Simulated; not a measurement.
# GaH₄+ (triplet): one geometry, many settings at scale of all distances = 1.289

What do other methods and options give for GaH₄+ (triplet) at this geometry, and how long do they take?

Method: the settings change from run to run; program: unnamed code, Gaussian basis.

20 further runs of the same task are left out: 3 for a known fault of the program, 16 that didn't finish, 1 set aside as unsound or not needed.

## 1. The system

The geometry derives from a PBE0/def2-TZVP stationary point (not a proven minimum). All distances are scaled together. No spin-orbit coupling is included. The filled d shell of Ga may be among the frozen orbitals whatever the setting's name suggests; the logs give the count.

5 atoms, charge 1, spin multiplicity 3.

Atoms are counted from 1 here; the program's logs count them from 0.

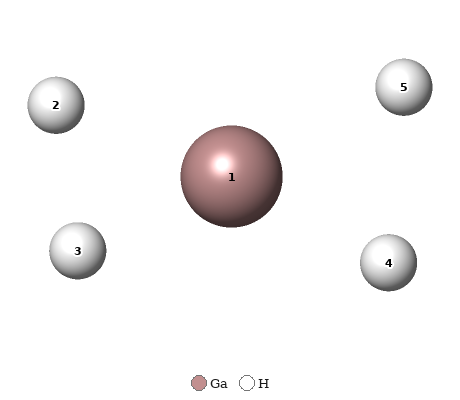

The structure; gallium pink, hydrogen white; atoms are numbered from 1 in the order of the file.

## 2. BCCD(T) on UHF/6-31G

Input file in.yaml:

```yaml
crystal:
  periodic: [false, false, false]
  atoms:
    - {symbol: Ga, position_ang: [0.000000, 0.000000, 0.000000]}
    - {symbol: H, position_ang: [0.841078, 0.856031, 1.745137]}
    - {symbol: H, position_ang: [-0.853982, -0.843127, 1.745152]}
    - {symbol: H, position_ang: [-0.843116, 0.841066, -1.751419]}
    - {symbol: H, position_ang: [0.856020, -0.853970, -1.738871]}
basis:
  gaussian: {orbitals: 6-31G}
total_charge: 1
magnetization: {spin_polarized: true, initial_magnetization: 2}
correlation: {method: bccd_t, electrons: valence}
scf: {lower_state_search: light}
```

On the command line:

```console
dft run in.yaml --threads 1 --pin off --events-out ev --progress --plain --max-ram 2393MiB
```

The log of the run (excerpt; [...] marks lines left out):

```text
Functional definition: HF
  name "HF"
  cite "Fock, Z. Phys. 61, 126 (1930) doi:10.1007/BF01340294"
  parent pbe
[...]
380 factors; integrals over basis functions are off by at most 4.0e-4 eV
[...]
mean field -52373.19294763 eV, -1924.6793410001 hartree, gradient 2.0e-6 eV, S^2 2.285244; 4 other end points of the search recorded, 0 dependent functions left out
determinant -52373.19294763 eV, -1924.6793410001 hartree, with singles and doubles -52379.46958821 eV, -1924.9100032871 hartree
determinant -52371.31082936 eV, -1924.6101744297 hartree, with singles and doubles -52377.86055807 eV, -1924.8508725199 hartree
9 core orbitals not correlated: weight in the atoms' cores, before any rotation towards them, 1.000 or more for the frozen orbitals, at most 0.000 for the correlated occupied ones
reference -52373.19294763 eV, -1924.6793410001 hartree; 9, 7 occupied and 19, 21 virtual orbitals, 380 factors
second order -5.44524847 eV of doubles, -0.00000000 eV of singles
cycle   1  -6.30346790 eV  change   -2.7e-2 eV  update   2.4e-2
[...]
cycle  12  -6.25515204 eV  change   -4.6e-6 eV  update   2.9e-6
perturbative correction -0.17938805 eV, -0.0065923892 hartree
Total energy: -52379.62748772 eV, -1924.9158059868 hartree
```

Run time: 4.2 s. Hardware: 1 thread of Arm Neoverse N1, shared host.

From the report: ⟨S²⟩ of the determinant 2.285 (pure triplet: 2.00); correlation -6.4345 eV; largest double amplitude 0.22.

## 3. MRCISD+Q(relaxed)(6,6)/STO-3G

Edit in.yaml of step 2 so:

```diff
@@ -9,6 +9,6 @@
 basis:
-  gaussian: {orbitals: 6-31G}
+  gaussian: {orbitals: STO-3G}
 total_charge: 1
-magnetization: {spin_polarized: true, initial_magnetization: 2}
-correlation: {method: bccd_t, electrons: valence}
+magnetization: {spin_polarized: false, initial_magnetization: 2}
+correlation: {method: fic_mrcisd_q_relaxed, electrons: all, active_space: {window: {electrons: 6, orbitals: 6}, states: [{multiplicity: 3, weights: [1, 1, 1, 0.5]}, {multiplicity: 5, weights: [1]}], root: 1}}
 scf: {lower_state_search: light}
```

Same command.

The log of the run:

```text
Functional definition: HF
  name "HF"
  cite "Fock, Z. Phys. 61, 126 (1930) doi:10.1007/BF01340294"
  parent pbe
  exchange = exact_x
  correlation = 0
272 factors; integrals over basis functions are off by at most 3.3e-8 eV
mean field evaluation 1: about -51769.1070 eV, gradient 1.5e1 eV
mean field evaluation 2: about -51769.1162 eV, gradient 1.5e1 eV
mean field evaluation 4: about -51770.1220 eV, gradient 3.3e0 eV
mean field evaluation 8: about -51770.2147 eV, gradient 5.5e-1 eV
mean field evaluation 16: about -51774.5207 eV, gradient 8.1e-1 eV
mean field evaluation 32: about -51774.4216 eV, gradient 2.2e-5 eV
mean field evaluation 64: about -51774.2081 eV, gradient 9.5e-3 eV
mean field evaluation 96: about -51774.5455 eV, gradient 1.7e-3 eV
mean field evaluation 128: about -51774.2590 eV, gradient 1.3e-1 eV
mean field evaluation 160: about -51774.3014 eV, gradient 7.4e-1 eV
mean field evaluation 192: about -51774.5475 eV, gradient 2.8e-1 eV
mean field evaluation 224: about -51774.4472 eV, gradient 6.1e-1 eV
mean field evaluation 256: about -51774.5606 eV, gradient 7.3e-3 eV
mean field evaluation 288: about -51774.2798 eV, gradient 2.1e0 eV
mean field evaluation 320: about -51769.7425 eV, gradient 7.4e0 eV
mean field evaluation 352: about -51774.5656 eV, gradient 1.7e-2 eV
mean field -51774.56133694 eV, -1902.6800350745 hartree, gradient 1.2e-6 eV, S^2 2.000000; 31 other end points of the search recorded, 0 dependent functions left out
[... 1 line left out ...]
state -51775.58140161 eV, -1902.7175217596 hartree
state -51775.51175230 eV, -1902.7149621945 hartree
state -51775.47050300 eV, -1902.7134463108 hartree
state -51775.38361272 eV, -1902.7102531521 hartree
contracted CI cycle   1: correlation 0.00000000 eV, 0.0000000000 hartree, residual 7.03e0 eV
contracted CI cycle   2: correlation -2.23451506 eV, -0.0821169139 hartree, residual 2.54e0 eV
contracted CI cycle   3: correlation -2.45508744 eV, -0.0902227992 hartree, residual 9.23e-1 eV
contracted CI cycle   4: correlation -2.48546597 eV, -0.0913391897 hartree, residual 4.51e-1 eV
contracted CI cycle   5: correlation -2.49480308 eV, -0.0916823220 hartree, residual 3.12e-1 eV
contracted CI cycle   6: correlation -2.49968979 eV, -0.0918619056 hartree, residual 1.98e-1 eV
contracted CI cycle   7: correlation -2.50128320 eV, -0.0919204622 hartree, residual 1.22e-1 eV
contracted CI cycle   8: correlation -2.50181746 eV, -0.0919400960 hartree, residual 7.71e-2 eV
contracted CI cycle   9: correlation -2.50212461 eV, -0.0919513836 hartree, residual 6.88e-2 eV
contracted CI cycle  10: correlation -2.50233608 eV, -0.0919591547 hartree, residual 5.42e-2 eV
contracted CI cycle  11: correlation -2.50246131 eV, -0.0919637568 hartree, residual 3.84e-2 eV
contracted CI cycle  12: correlation -2.50252396 eV, -0.0919660592 hartree, residual 2.82e-2 eV
contracted CI cycle  13: correlation -2.50255734 eV, -0.0919672858 hartree, residual 1.95e-2 eV
contracted CI cycle  14: correlation -2.50257311 eV, -0.0919678655 hartree, residual 1.49e-2 eV
contracted CI cycle  15: correlation -2.50258411 eV, -0.0919682697 hartree, residual 1.32e-2 eV
contracted CI cycle  16: correlation -2.50259280 eV, -0.0919685890 hartree, residual 1.05e-2 eV
contracted CI cycle  17: correlation -2.50259688 eV, -0.0919687391 hartree, residual 6.14e-3 eV
contracted CI cycle  18: correlation -2.50259833 eV, -0.0919687924 hartree, residual 3.88e-3 eV
contracted CI cycle  19: correlation -2.50259887 eV, -0.0919688123 hartree, residual 2.35e-3 eV
state -51775.58140161 eV, -1902.7175217596 hartree; corrected -51778.59629746 eV, -1902.8283171386 hartree
contracted CI cycle   1: correlation 0.00000000 eV, 0.0000000000 hartree, residual 7.03e0 eV
contracted CI cycle   2: correlation -2.25656494 eV, -0.0829272320 hartree, residual 2.52e0 eV
contracted CI cycle   3: correlation -2.47456269 eV, -0.0909385016 hartree, residual 9.00e-1 eV
contracted CI cycle   4: correlation -2.50128548 eV, -0.0919205461 hartree, residual 4.08e-1 eV
[... 1417 lines left out ...]
contracted CI cycle  94: correlation -2.28378620 eV, -0.0839275949 hartree, residual 1.39e-3 eV
contracted CI cycle  95: correlation -2.28378624 eV, -0.0839275964 hartree, residual 9.56e-4 eV
contracted CI cycle  96: correlation -2.28378627 eV, -0.0839275975 hartree, residual 9.63e-4 eV
contracted CI cycle  97: correlation -2.28378631 eV, -0.0839275990 hartree, residual 1.29e-3 eV
contracted CI cycle  98: correlation -2.28378835 eV, -0.0839276740 hartree, residual 4.87e-2 eV
contracted CI cycle  99: correlation -2.28378623 eV, -0.0839275960 hartree, residual 1.44e-3 eV
contracted CI cycle 100: correlation -2.28378626 eV, -0.0839275972 hartree, residual 7.76e-4 eV
contracted CI cycle 101: correlation -2.28378628 eV, -0.0839275977 hartree, residual 5.76e-4 eV
contracted CI cycle 102: correlation -2.28378628 eV, -0.0839275980 hartree, residual 4.54e-4 eV
contracted CI cycle 103: correlation -2.28378630 eV, -0.0839275984 hartree, residual 7.94e-4 eV
contracted CI cycle 104: correlation -2.28378618 eV, -0.0839275943 hartree, residual 4.77e-3 eV
contracted CI cycle 105: correlation -2.28378627 eV, -0.0839275975 hartree, residual 6.24e-4 eV
contracted CI cycle 106: correlation -2.28378628 eV, -0.0839275978 hartree, residual 4.06e-4 eV
contracted CI cycle 107: correlation -2.28378629 eV, -0.0839275980 hartree, residual 3.53e-4 eV
contracted CI cycle 108: correlation -2.28378629 eV, -0.0839275983 hartree, residual 5.43e-4 eV
contracted CI cycle 109: correlation -2.28378623 eV, -0.0839275959 hartree, residual 3.86e-3 eV
contracted CI cycle 110: correlation -2.28378628 eV, -0.0839275978 hartree, residual 4.43e-4 eV
contracted CI cycle 111: correlation -2.28378629 eV, -0.0839275980 hartree, residual 3.04e-4 eV
contracted CI cycle 112: correlation -2.28378629 eV, -0.0839275981 hartree, residual 2.68e-4 eV
contracted CI cycle 113: correlation -2.28378629 eV, -0.0839275982 hartree, residual 2.58e-4 eV
contracted CI cycle 114: correlation -2.28378629 eV, -0.0839275983 hartree, residual 5.48e-4 eV
contracted CI cycle 115: correlation -2.28378628 eV, -0.0839275979 hartree, residual 7.71e-4 eV
contracted CI cycle 116: correlation -2.28378629 eV, -0.0839275981 hartree, residual 2.54e-4 eV
contracted CI cycle 117: correlation -2.28378629 eV, -0.0839275981 hartree, residual 1.46e-4 eV
contracted CI cycle 118: correlation -2.28378629 eV, -0.0839275981 hartree, residual 1.65e-4 eV
contracted CI cycle 119: correlation -2.28378629 eV, -0.0839275982 hartree, residual 2.37e-4 eV
contracted CI cycle 120: correlation -2.28378630 eV, -0.0839275984 hartree, residual 6.98e-4 eV
contracted CI cycle 121: correlation -2.28378629 eV, -0.0839275980 hartree, residual 5.13e-4 eV
contracted CI cycle 122: correlation -2.28378629 eV, -0.0839275981 hartree, residual 2.32e-4 eV
contracted CI cycle 123: correlation -2.28378629 eV, -0.0839275982 hartree, residual 1.57e-4 eV
contracted CI cycle 124: correlation -2.28378629 eV, -0.0839275982 hartree, residual 1.44e-4 eV
contracted CI cycle 125: correlation -2.28378629 eV, -0.0839275983 hartree, residual 2.18e-4 eV
contracted CI cycle 126: correlation -2.28378629 eV, -0.0839275981 hartree, residual 7.81e-4 eV
contracted CI cycle 127: correlation -2.28378629 eV, -0.0839275982 hartree, residual 1.40e-4 eV
contracted CI cycle 128: correlation -2.28378629 eV, -0.0839275982 hartree, residual 7.63e-5 eV
contracted CI cycle 129: correlation -2.28378629 eV, -0.0839275982 hartree, residual 5.54e-5 eV
state -51770.66890196 eV, -1902.5369907273 hartree; corrected -51774.65386541 eV, -1902.6834354330 hartree
state -51775.58140161 eV, -1902.7175217596 hartree; corrected -51778.59629746 eV, -1902.8283171386 hartree
state -51775.51175230 eV, -1902.7149621945 hartree; corrected -51778.50623871 eV, -1902.8250075404 hartree
state -51775.47050300 eV, -1902.7134463108 hartree; corrected -51778.58220197 eV, -1902.8277991390 hartree
state -51775.38361272 eV, -1902.7102531521 hartree; corrected -51778.39221705 eV, -1902.8208173218 hartree
state -51773.08700420 eV, -1902.6258543455 hartree; corrected -51775.86732161 eV, -1902.7280291260 hartree
1 active orbitals were swapped for others, from the solution at -51774.76016904 eV, -1902.6873420193 hartree to that at -51774.78783528 eV, -1902.6883587351 hartree; typed "places" are swapped only where nearly empty or full, and so, without "given_window_search", are "orbital_numbers", "shells" and a window whose orbitals a file names under [Active]
2 active orbitals were swapped for others, from the solution at -51774.78783528 eV, -1902.6883587351 hartree to that at -51774.96499277 eV, -1902.6948691526 hartree; typed "places" are swapped only where nearly empty or full, and so, without "given_window_search", are "orbital_numbers", "shells" and a window whose orbitals a file names under [Active]
Total energy: -51778.50623871 eV, -1902.8250075404 hartree
```

Run time: 95 s. Hardware: 1 thread of Arm Neoverse N1, shared host.

From the report: 400 determinants; active occupations (of the averaged states) 1.65, 1.36, 1.33, 1.24, 0.36, 0.06.

## 4. CCSDT(Q) on UHF/STO-3G

Input file in.yaml:

```yaml
crystal:
  periodic: [false, false, false]
  atoms:
    - {symbol: Ga, position_ang: [0.000000, 0.000000, 0.000000]}
    - {symbol: H, position_ang: [0.841078, 0.856031, 1.745137]}
    - {symbol: H, position_ang: [-0.853982, -0.843127, 1.745152]}
    - {symbol: H, position_ang: [-0.843116, 0.841066, -1.751419]}
    - {symbol: H, position_ang: [0.856020, -0.853970, -1.738871]}
basis:
  gaussian: {orbitals: STO-3G}
total_charge: 1
magnetization: {spin_polarized: true, initial_magnetization: 2}
correlation: {method: ccsdt_q, electrons: all}
```

Launched as before.

The log of the run (excerpt; [...] marks lines left out):

```text
Functional definition: HF
  name "HF"
  cite "Fock, Z. Phys. 61, 126 (1930) doi:10.1007/BF01340294"
  parent pbe
[...]
272 factors; integrals over basis functions are off by at most 3.3e-8 eV
[...]
mean field -51775.74448500 eV, -1902.7235149636 hartree, gradient 2.7e-6 eV, S^2 2.950982; 59 other end points of the search recorded, 0 dependent functions left out
determinant -51775.74448500 eV, -1902.7235149636 hartree, with singles and doubles -51778.28991611 eV, -1902.8170578316 hartree
determinant -51775.73567904 eV, -1902.7231913507 hartree, with singles and doubles -51778.26928517 eV, -1902.8162996584 hartree
determinant -51775.59293707 eV, -1902.7179456800 hartree, with singles and doubles -51778.13602584 eV, -1902.8114024684 hartree
determinant -51775.46804562 eV, -1902.7133560040 hartree, with singles and doubles -51778.08810484 eV, -1902.8096414043 hartree
[...]
determinant -51774.99562603 eV, -1902.6959949041 hartree, with singles and doubles -51778.08190783 eV, -1902.8094136683 hartree
determinant -51774.94332254 eV, -1902.6940727865 hartree, with singles and doubles -51778.05479344 eV, -1902.8084172327 hartree
determinant -51774.92905724 eV, -1902.6935485461 hartree, with singles and doubles -51778.17475378 eV, -1902.8128256939 hartree
determinant -51774.89097118 eV, -1902.6921489093 hartree, with singles and doubles -51778.12131073 eV, -1902.8108616980 hartree
determinant -51774.84885243 eV, -1902.6906010739 hartree, with singles and doubles -51778.09384146 eV, -1902.8098522210 hartree
reference -51775.11468768 eV, -1902.7003703392 hartree; 18, 16 occupied and 4, 6 virtual orbitals, 272 factors
second order -1.58802821 eV of doubles, -0.00000000 eV of singles
cycle   1  -2.27800655 eV  change   -6.9e-1 eV  update   1.1e-1
[...]
cycle  51  -3.35223115 eV  change    7.6e-8 eV  update   4.2e-6
perturbative correction -0.00668719 eV, -0.0002457498 hartree
Total energy: -51778.47360602 eV, -1902.8238083114 hartree
```

Wall time 82 s (1 thread of Arm Neoverse N1, shared host); peak memory 0.96 GiB.

From the report: ⟨S²⟩ of the determinant 2.255 (pure triplet: 2.00); correlation -3.3589 eV; T1 0.030; largest double amplitude 0.21.

## 5. The runs in one table

```tsv
level	correlated	functions	energy (eV)	time
BCCD(T) on UHF/6-31G	valence	37	-52379.6275	4.2 s
MRCISD+Q(relaxed)(6,6)/STO-3G (excited root 1 of an average)	all	22	-51778.5062	95 s
CCSDT(Q) on UHF/STO-3G	all	22	-51778.4736	82 s
```

## 6. What came out

| quantity | value |
| --- | --- |
| runs | 3 |
| quickest | BCCD(T) on UHF/6-31G, 4.2 s |
| slowest | MRCISD+Q(relaxed)(6,6)/STO-3G (excited root 1 of an average), 95 s |

In words: Total energies in different bases, with other cores or another treatment of relativity can't be set against each other. MRCISD+Q(relaxed)(6,6)/STO-3G (excited root 1 of an average) took 22 times as long as BCCD(T) on UHF/6-31G; the jobs differ in more than the method.
